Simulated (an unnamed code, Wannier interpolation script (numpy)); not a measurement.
# Strain and the Hall conductivities of AgPd

How sensitive is the Hall response of AgPd to the lattice?

Method: PBE, plane waves, spinors with spin–orbit coupling; Wannier interpolation on the unnamed code's states.

### Step 1. Starting point

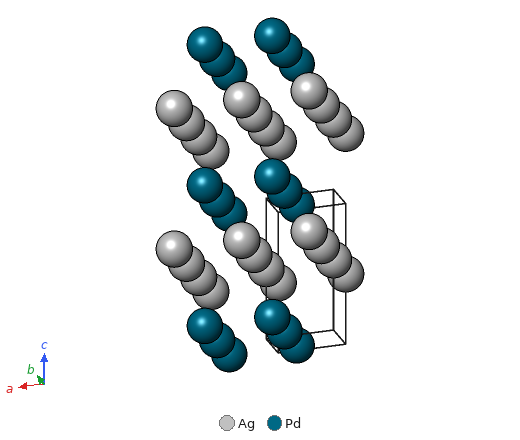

Start, viewed from a free direction; silver light grey, palladium blue. 2×3×2 cells are drawn. Some periodic images of atoms are drawn too.

The cell is taken from the Materials Project. The cell comes from a database of computed structures and need not be a phase that has been made.

### Step 2. SCF on spinors, the unnamed code

A spin Hall current needs spin–orbit coupling here, so the states are spinors from the start. The run fixes the density and the energy scale for the windows of the Wannier step. A path through the zone is solved too, as a test for the model.

input.yaml reads:

```yaml
crystal:
  lattice:
    - [2.8140808407, 0.0, 0.0]
    - [-1.4070404204, 2.4370654964, 0.0]
    - [0.0, 0.0, 4.67899081]
  atoms:
    - { symbol: Ag, position: [0.0, 0.0, 0.5] }
    - { symbol: Pd, position: [0.66666667, 0.33333333, 0.0] }
kpoints:
  mp_grid: { grid: [9, 9, 5] }
  band_path:
    path:
      - [0.0, 0.0, 0.0]
      - [0.5, 0.0, 0.0]
      - [0.3333333333, 0.3333333333, 0.0]
      - [0.0, 0.0, 0.0]
      - [0.0, 0.0, 0.5]
      - [0.5, 0.0, 0.5]
    npoints: 15
scf:
  occupations: { method: fermi_dirac, width: 0.05 }
  n_extra_bands: 17
  max_iter: 120
hamiltonian:
  xc: pbe
magnetization:
  noncollinear: true
  spin_orbit: true
output:
  write_bands: true
  eigenvalues: true
checkpoint:
  write: ck
```

Run with:

```bash
$ dft run input.yaml --threads 2 --pin off --max-ram 5120MiB --backend cpu --events-out ev --progress --plain --runs-dir out
```

Numbers of over 12 decimals in the logs are rounded to 6 here.

The program printed:

```text
scf.n_extra_bands = 17 over 37 filled bands (N_el = 37.0): the run solves 54 bands
Engine: dft, aarch64-unknown-linux-gnu
Pseudopotentials: kind: paw_fr
Pseudopotential: Ag, paw_fr, valence charge 19, recommended cutoff 420 eV (normal), Ag.paw#standard-fr
Pseudopotential: Pd, paw_fr, valence charge 18, recommended cutoff 420 eV (normal), Pd.paw#standard-fr
Functional definition: PBE
[...]
k-point 0: bands = [... 33 lower, 15.9751, 17.2348, 17.2348, 17.4654, 17.4654, 18.3973, 18.3973, 23.3905, ... 13 higher]
  k-point 1: bands = [... 33 lower, 16.0473, 17.0161, 17.0161, 17.2846, 17.2846, 17.4369, 17.4579, 25.2687, ... 13 higher]
  k-point 2: bands = [... 33 lower, 15.9321, 16.1832, 16.1832, 17.2147, 17.2147, 17.3988, 17.4136, 28.7326, ... 13 higher]
  k-point 35: bands = [... 33 lower, 16.5417, 17.3061, 17.3381, 23.0984, 23.2366, 23.9514, 24.0032, 24.4275, ... 13 higher]
[key lines of the parts left out:]
SCF converged after 10 iterations
Magnetization: |M| = 0.0000 μB,  M = (+0.0000, +0.0000, +0.0000) μB
Free energy (F): -14567.940776 eV
Fermi energy:    18.054385 eV
```

Wall time 17 s (2 threads of Arm Neoverse V1, shared host); peak memory 0.47 GiB.

This step gave:

```yaml
fermi_energy: 18.05 eV
```

The run, held to time reversal, converged; its Fermi energy lies at 18.05 eV on this program's zero.

### Step 3. Overlaps and projections

Hall sums need up to millions of k-points, far too many to solve directly. Wannier functions carry the Hamiltonian from a coarse mesh to any point. States in the frozen window are kept exactly on the mesh, and the wide outer window gives the s and p orbitals states to project on.

Trial orbitals: Ag 5s, Ag 5p, Ag 4d, Pd 5s, Pd 5p and Pd 4d (36 spinor functions). The windows are counted from the Fermi energy of the run before: outer to 39.1 eV above it, frozen to 3.0 eV.

input.yaml, the sections that differ from step 2:

```yaml
kpoints:
  mp_grid: { grid: [9, 9, 5] }
checkpoint:
  read: ck
output:
  wannier:
    kmesh: [6, 6, 3]
    projections:
      - { species: Ag, l: s, shell: 5 }
      - { species: Ag, l: p, shell: 5 }
      - { species: Ag, l: d, shell: 4 }
      - { species: Pd, l: s, shell: 5 }
      - { species: Pd, l: p, shell: 5 }
      - { species: Pd, l: d, shell: 4 }
    seedname: w
    disentanglement: { window: [10.65, 57.16], frozen_window: [10.65, 21.05] }
# crystal, scf, hamiltonian, magnetization: as in step 2
```

The program printed:

```text
Ag: the file doesn't list 5p, so it is added from the neutral free atom; the dataset's partial waves leave at most 1.1e-2 of an orbital's norm unspanned inside its sphere
Pd: the file doesn't list 5s, so it is added from the neutral free atom; the dataset's partial waves leave at most 7.1e-5 of an orbital's norm unspanned inside its sphere
[...]
k-point 0: bands = [... 33 lower, 15.9751, 17.2348, 17.2348, 17.4654, 17.4654, 18.3973, 18.3973, 23.3905, ... 13 higher]
  k-point 1: bands = [... 33 lower, 16.0472, 17.0161, 17.0161, 17.2846, 17.2846, 17.4369, 17.4579, 25.2687, ... 13 higher]
  k-point 2: bands = [... 33 lower, 15.9321, 16.1832, 16.1832, 17.2147, 17.2147, 17.3988, 17.4136, 28.7326, ... 13 higher]
  k-point 35: bands = [... 33 lower, 16.5417, 17.3061, 17.3381, 23.0984, 23.2366, 23.9514, 24.0032, 24.4275, ... 13 higher]
[key lines of the parts left out:]
SCF converged after 3 iterations
Magnetization: |M| = 0.0000 μB,  M = (+0.0000, +0.0000, +0.0000) μB
Free energy (F): -14567.940776 eV
Fermi energy:    18.054372 eV
```

The job ended after 38 s (2 threads; peak memory 0.9 GiB).

The run wrote the overlaps, projections and energies for the next step.

### Step 4. Interpolation on dense meshes

The spin Berry curvature peaks sharply where spin–orbit coupling splits states near the Fermi energy, so the sum is repeated on finer meshes, and a temperature smooths the occupation step.

A script picks the subspace from the projections, lowers the spread by a short descent, and takes spin and orbital operators from the orthonormalised projections. Pairs of states closer than 0.02 eV are damped in the spin and orbital sums (the key broadening serves the optics alone). Meshes are rounded to multiples of the Wannier mesh, and the results are averaged over the point group, which imposes its zeros and equalities. The tops of the windows are set anew from the energies on the Wannier mesh. 

berry.in reads:

```
seed = w
model = projections
fermi_energy = 18.05438
temperature = 300
threads = 2
electrons = 21
meshes = 24 24 12  48 48 24  72 72 36
reduce_mesh = true
outer_window = 10.65 56.43
frozen_window = 10.65 21.05
subspace_iterations = 15
spread_steps = 150
start = atomic
broadening = 0.2
plane = -0.5 -0.5 -0.0  1 0 0  0 1 0
plane_points = 61
node_window = 0.2
node_mesh = 14
bands_file = bands.tsv
path = 0 0 0  0.5 -0 0  0.33333333 0.33333333 0  0 0 0  0 0 0.5  0.5 -0 0.5
check_window = 1.5
```

Run with:

```bash
$ python berry.py berry.in
```

The program printed:

```text
Wannier interpolation of Berry-phase quantities

 bands 86, functions 36, k-points 108 (6 6 3), neighbours 8
 states in the outer window: 62 to 69; frozen: 20 to 24
 subspace: Omega_I = 27.1057 A^2 after 15 iterations; least singular value of the projections 5.17e-02; spread descent 150 steps; share on the trial orbitals 0.9905
 total spread 35.5319 A^2
   n      centre (A)                     spread (A^2)
   1    0.2482   -0.4620    1.9896     1.0709
   2    0.2870   -0.4715    2.0655     1.1116
   3    0.1046   -0.3642    2.7747     1.0303
   4    0.0481   -0.3255    2.7539     0.9583
   5   -0.5994   -0.2830    2.1932     1.1031
   6   -0.5646   -0.3235    2.1643     1.2135
[...]
sums are averaged over 24 operations of the point group (12 with time reversal)
 Fermi level of the model for 21 electrons at 300 K: 18.0126 eV (-42 meV from the typed one)

 bands on the path within 1.5 eV of the Fermi level: miss against the run's own, r.m.s. 8.3 meV, largest 61 meV (801 levels)
 model ready after 47 s

 anomalous Hall conductivity at the Fermi level (S/cm)
   mesh            T = 0: yz          zx          xy    |  T: yz          zx          xy       seconds   points summed
   24   24   12          0.0         0.0         0.0  |         0.0         0.0         0.0      15.8      6912
   48   48   24          0.0         0.0         0.0  |         0.0         0.0         0.0       9.2      5400
   72   72   36          0.0         0.0         0.0  |         0.0         0.0         0.0      22.0     14364
 mesh 24 24 12: spin Hall z:xy x:yz y:zx     696.0     532.4     584.1; orbital   -1276.9   -2097.7   -1563.0; Nernst   0.000   0.000   0.000
 mesh 48 48 24: spin Hall z:xy x:yz y:zx     831.2     552.4     539.8; orbital   -1699.3   -1994.4   -1656.5; Nernst   0.000   0.000   0.000
 mesh 72 72 36: spin Hall z:xy x:yz y:zx     914.7     529.9     527.5; orbital   -1553.6   -2104.2   -1621.7; Nernst   0.000   0.000   0.000
 largest part removed by the averaging on the shifted mesh 24 24 12 (noise of model and mesh): ahc 29, shc 174, ohc 389

 at the Fermi level, T = 300 K: states below 21.000, density of states 1.096 /eV a cell
[...]
plasma energies xx yy zz (eV):    6.394    6.394    5.499
[...]
spin Hall conductivity ((hbar/e) S/cm); rows current, columns field
   x         0.0        0.0        0.0
             0.0        0.0      529.9
             0.0     -527.5        0.0
   y         0.0        0.0     -529.9
             0.0        0.0        0.0
           527.5        0.0        0.0
   z         0.0      914.7        0.0
          -914.7        0.0        0.0
             0.0        0.0        0.0
 orbital (atom-centred) Hall conductivity ((hbar/e) S/cm); rows current, columns field
   x         0.0        0.0        0.0
             0.0        0.0    -2104.2
             0.0     1621.7        0.0
   y         0.0        0.0     2104.2
             0.0        0.0        0.0
         -1621.7        0.0        0.0
   z         0.0    -1553.6        0.0
          1553.6        0.0        0.0
             0.0        0.0        0.0
[...]
curvature map on 61 x 61 points: largest |Omega| x y z (A^2)       14.9       95.6      325.8

 touching points of neighbouring bands within 0.2 eV: 21 found (5 s; the search isn't exhaustive)
    k (fractional)              lower band  E-EF (eV)  Chern number
  -0.0697   0.0071  -0.1883       23       0.013 line or unresolved
   0.0630  -0.1326   0.2608       23       0.092 line or unresolved
   0.5000   0.0000   0.0000       19       0.143 line or unresolved
   0.0000  -0.5000   0.0000       19       0.143 line or unresolved
  -0.4839   0.0003   0.4965       19       0.139 line or unresolved
   0.4671   0.4645   0.3165       19      -0.170 line or unresolved
   0.0692   0.4675   0.3218       19      -0.179 line or unresolved
   0.0010  -0.4118  -0.3387       19      -0.087 line or unresolved
   0.4665   0.0717   0.3164       19      -0.195 line or unresolved
   0.4697   0.4623  -0.3231       19      -0.169 line or unresolved
  -0.4053  -0.0002  -0.4160       19      -0.093 line or unresolved
   0.4111  -0.4108  -0.3728       19      -0.075 line or unresolved
  -0.4098   0.4097   0.3554       19      -0.089 line or unresolved
   0.5000  -0.5000   0.0000       19       0.143 line or unresolved
  -0.4695   0.4699  -0.0054       19       0.114 line or unresolved
  -0.3442   0.3227  -0.4984       22       0.093       -1
   0.0317  -0.3480  -0.4986       22       0.121       -1
   0.3217  -0.3448   0.4989       22       0.094       +1
  -0.3286  -0.0180  -0.4992       22       0.125       +1
  -0.3447   0.0178  -0.4990       22       0.105 line or unresolved
  -0.0256  -0.3236  -0.4990       22       0.139       +1

 done after 106 s
```

It took 1.8 min on 2 threads; peak memory 0.53 GiB; 2.7 min of CPU time.

Counting electrons on the dense mesh moves the Fermi energy by -42 meV from the typed one; the mesh and smearing of the self-consistent run and the miss of the model all enter. All sums of the script use the moved value.

The model follows the run's bands within 1.5 eV of the Fermi energy to 8.3 meV r.m.s. and 61 meV at worst, inside the 50 and 400 meV that were set as limits.

On the meshes from coarse to fine the spin Hall component z:xy at 300 K reads 696, 831 and 915 (hbar/e) S/cm. The last step changes it by about 9 %, in the same direction as the step before and not much less, so it is still drifting.

T = 300 K, mesh [72, 72, 36]. The spin Hall conductivity by shift of the Fermi energy, zero at the neutral filling; values in (hbar/e) S/cm:

| shift of the Fermi energy (eV) | z:xy | x:yz | y:zx |
| --- | --- | --- | --- |
| -1.50 | 154 | -68.9 | 864 |
| -1.25 | -122 | -155 | 995 |
| -1.00 | 680 | 924 | 540 |
| -0.75 | 192 | 666 | 633 |
| -0.50 | 732 | 335 | 485 |
| -0.25 | 862 | 428 | 474 |
| 0.00 | 915 | 530 | 527 |
| 0.25 | 304 | 384 | 298 |
| 0.50 | 188 | 263 | 189 |
| 0.75 | 215 | 162 | 117 |
| 1.00 | 206 | 95.8 | 67.6 |
| 1.25 | 166 | 36 | 40.8 |
| 1.50 | 141 | 5.8 | 31.5 |

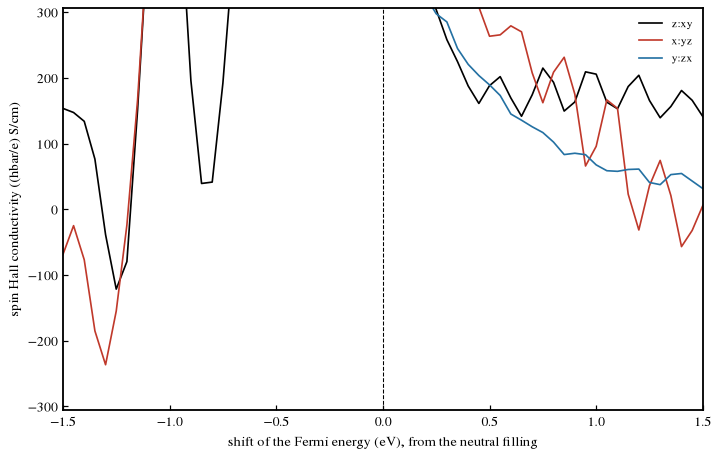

Spin Hall conductivity against shift of the Fermi energy.

### Step 5. The state with spin–orbit coupling, the unnamed code

The cell is changed (axial strain +0.080, counted from the unstrained cell), and the chain is run anew.

The cell differs from the one that the last finished run ended in (a 2.814 → 2.708 Å, b 2.814 → 2.708 Å, c 4.679 → 5.053 Å).

input.yaml, the sections that differ from step 3:

```yaml
crystal:
  lattice:
    - [2.70785055, 0.0, 0.0]
    - [-1.35392528, 2.34506737, 0.0]
    - [0.0, 0.0, 5.05331007]
  atoms:
    - { symbol: Ag, position: [0.0, 0.0, 0.5] }
    - { symbol: Pd, position: [0.66666667, 0.33333333, 0.0] }
kpoints:
  mp_grid: { grid: [9, 9, 4] }
  band_path:
    path:
      - [0.0, 0.0, 0.0]
      - [0.4999999994, -5.0e-10, 0.0]
      - [0.333333333, 0.3333333332, 0.0]
      - [0.0, 0.0, 0.0]
      - [0.0, 0.0, 0.5]
      - [0.4999999994, -5.0e-10, 0.5]
    npoints: 15
output:
  write_bands: true
  eigenvalues: true
checkpoint:
  write: ck
# scf, hamiltonian, magnetization: as in step 3
```

Run with:

```bash
$ dft run input.yaml --threads 2 --pin off --max-ram 5120MiB --backend cpu --events-out ev --progress --plain --runs-dir out
```

The program printed:

```text
[...]
Crystal: 2 atoms, lattice volume = 32.089 Å³
Basis set: ecut = 420 eV, 647 PW (Γ)
Bands: 54, of which v1, the nominal top of the filled ones, is band 37 counted from 1 (36 counted from 0)
Symmetry: 12 space group operations + 12 with time reversal
[...]
k-points: 36 of 324 (time reversal used)
Projection manifold: j_resolved (fully-relativistic pseudo-atomic orbitals)
[...]
k-point 0: bands = [... 33 lower, 15.8211, 17.4000, 17.4000, 17.6128, 17.6128, 17.6335, 17.6335, 21.8747, ... 13 higher]
  k-point 1: bands = [... 33 lower, 15.8784, 16.0676, 16.0676, 17.4032, 17.4032, 17.6151, 17.6219, 24.2070, ... 13 higher]
  k-point 2: bands = [... 33 lower, 15.6729, 15.9372, 15.9372, 17.3899, 17.3899, 17.6019, 17.6019, 27.9777, ... 13 higher]
  k-point 35: bands = [... 33 lower, 16.4713, 17.3164, 17.3537, 23.7218, 23.8664, 24.8470, 24.8732, 25.1463, ... 13 higher]
[key lines of the parts left out:]
SCF converged after 10 iterations
Magnetization: |M| = 0.0000 μB,  M = (+0.0000, +0.0000, +0.0000) μB
Free energy (F): -14567.791377 eV
Fermi energy:    17.962007 eV
```

Elapsed: 16 s, on 2 threads; peak memory 0.47 GiB; 32 s of CPU time.

Read from the output:

```
Fermi energy : 17.96 eV
```

The run, held to time reversal, converged; its Fermi energy lies at 17.96 eV on this program's zero.

### Step 6. Wannier functions

The Wannier step is made anew for this run.

Trial orbitals: Ag 5s, Ag 5p, Ag 4d, Pd 5s, Pd 5p and Pd 4d (36 spinor functions). The windows are counted from the Fermi energy of the run before: outer to 39.1 eV above it, frozen to 3.0 eV.

input.yaml, the sections that differ from step 5:

```yaml
kpoints:
  mp_grid: { grid: [9, 9, 4] }
checkpoint:
  read: ck
output:
  wannier:
    kmesh: [6, 6, 3]
    projections:
      - { species: Ag, l: s, shell: 5 }
      - { species: Ag, l: p, shell: 5 }
      - { species: Ag, l: d, shell: 4 }
      - { species: Pd, l: s, shell: 5 }
      - { species: Pd, l: p, shell: 5 }
      - { species: Pd, l: d, shell: 4 }
    seedname: w
    disentanglement:
      window: [10.59, 57.07]
      frozen_window: [10.59, 20.96]
      conv_tol: 1.0e-07
      mix: 1.0
    minimise: true
    conv_tol: 1.0e-05
    max_iter: 1500
    write_tb: true
# crystal, scf, hamiltonian, magnetization: as in step 5
```

The program printed:

```text
[...]
Crystal: 2 atoms, lattice volume = 32.089 Å³
Basis set: ecut = 420 eV, 647 PW (Γ)
Bands: 54, of which v1, the nominal top of the filled ones, is band 37 counted from 1 (36 counted from 0)
Symmetry: 12 space group operations + 12 with time reversal
[...]
k-points: 36 of 324 (time reversal used)
Projection manifold: j_resolved (fully-relativistic pseudo-atomic orbitals)
[...]
WARN: <dir> 722 periodic images of 570 elements of H(R) lie 4.88e-4 to 1.95e-3 Å beyond their element's nearest image, near the 9.77e-4 Å window within which an element is shared among its images; whether they share it moves the interpolated H(k) by 2.3e-2 eV (Frobenius norm, root mean square over the Brillouin zone); at the model's own mesh points H(k) does not change
[key lines of the parts left out:]
SCF converged after 3 iterations
Magnetization: |M| = 0.0000 μB,  M = (+0.0000, +0.0000, +0.0000) μB
Free energy (F): -14567.791377 eV
Fermi energy:    17.961978 eV
```

The job ended after 61 s (2 threads; peak memory 0.9 GiB).

Numbers from this step:

- gauge-invariant spread: 26.08 Å²
- total spread: 31.81 Å²
- line searches of the spread: 62
- subspace iterations: 285
- mean miss of frozen states between mesh points: 0.005609 eV

(Continued in part 2 of 2.)

[Logs and program files are shortened in this print: banners, set-up blocks, solver, clock and traceback lines can be left out without a mark of their own.]

[Logs are printed without paths, hosts, clocks, repeated set-up lines and the standing remarks that a program may print on its own settings, such as how far it seeks lower states.]

[Hosts, paths, dates, database ids (printed as entryN), source tags and the programs' standing remarks are cut or masked in the printed files.]

[Where a cell is said to come from a database of computed structures, the database is the Materials Project.]

[Lattice constants of own cells that a recipe calls measured were typed without a cited source.]
